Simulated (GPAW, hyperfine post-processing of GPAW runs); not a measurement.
# MnCO3 (Rhodochrosite): isotropic lines and sites in a paramagnetic 13C spectrum

Calculated values: DFT, revPBE+U, plane-wave PAW, GPAW setups, collinear spin, scalar-relativistic (GPAW), contact and point-dipole shifts scaled to 320 K with Θ = 0 K (a pure Curie law); spin-only moments, above the ordering temperature.

```
Mn O C
1.0
     2.38650    1.37785    5.21400
    -2.38650    1.37785    5.21400
     0.00000   -2.75569    5.21400
Mn O C
2 6 2
Cartesian
  0.0000 0.0000 7.8210
  0.0000 0.0000 0.0000
  -1.7402 -0.2584 6.5175
  0.6463 1.6363 6.5175
  1.0939 -1.3778 6.5175
  1.7402 0.2584 9.1245
  -0.6463 -1.6363 9.1245
  -1.0939 1.3778 9.1245
  0.0000 0.0000 11.7315
  0.0000 0.0000 3.9105
```

13C MAS at 4.7 T (50.3 MHz), 30 kHz, 320 K; contact and dipolar shift alone, no orbital or quadrupolar part; lines under 1.5 % of the strongest are left out. Lines of the NMR spectrum (strongest = 100):

| position (ppm) | intensity |
| --- | --- |
| 5816.8 | 5.6 |
| 6412.8 | 15 |
| 7008.9 | 100 |
| 7605.0 | 24 |
| 8201.1 | 1.6 |

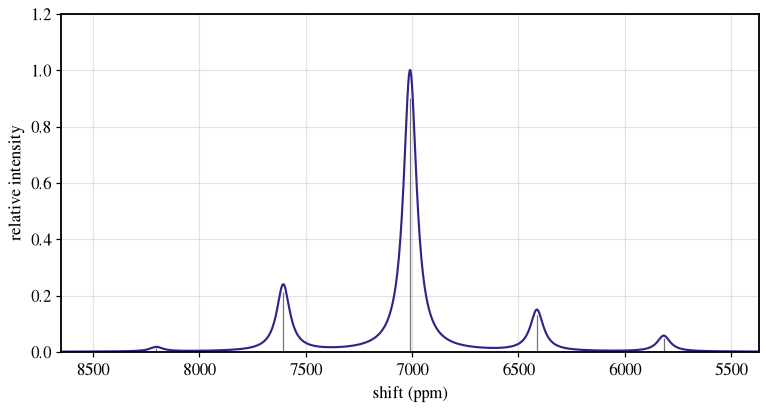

The NMR spectrum, broadened with Lorentzians of width 75 ppm; bars mark the lines.

Q: Find the isotropic shifts among the lines and assign them to the C sites.

Sidebands are spaced by 596 ppm (the spinning rate over the resonance of 50.3 MHz). An isotropic line need not be the tallest: it is the area-weighted centre of its own family of sidebands, and the one that stays put when the rate is changed. Isotropic shifts: 7009 ppm for atom 9 and the 1 atom equivalent to it (6 Mn through links of 120° (6)), reduced anisotropy -950 ppm.

Cost of the run (GPAW, SCF, revPBE+U, spin-polarised, MnCO3, 10 atoms, k-mesh 5×5×5, cutoff 500 eV): 71 s of wall time on 4 MPI ranks of Arm Neoverse V1, shared host.

[Logs are printed without paths, hosts, clocks, repeated set-up lines and the standing remarks that a program may print on its own settings, such as how far it seeks lower states.]

[Hosts, paths, dates, database ids (printed as entryN), source tags and the programs' standing remarks are cut or masked in the printed files.]
